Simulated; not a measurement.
# Atomic motion in the optical modes of CO₂

CO₂ in the tetragonal space group I4̄2d. The arrows show how the atoms move in three of the vibrations at the zone centre; half a period later all arrows turn round. Modes computed with PBEsol by linear response, at the computed lattice constants.

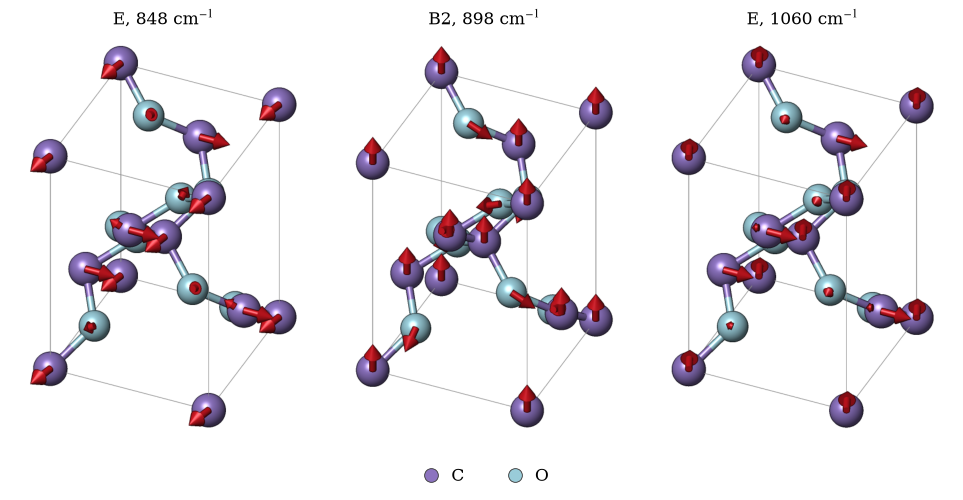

The E mode at 848 cm⁻¹ is twofold, so the motion can also point elsewhere; in it C has 67 % of the kinetic energy. The B2 mode at 898 cm⁻¹: O has 68 % of the kinetic energy. The E mode at 1060 cm⁻¹ is twofold, so the motion can also point elsewhere; in it C has 83 % of the kinetic energy.

Run time: 45 s on 4 threads of Arm Neoverse V1, shared host (DFPT phonons, PBEsol, CO2, 6 atoms, k-mesh 8×8×8, cutoff 420 eV).
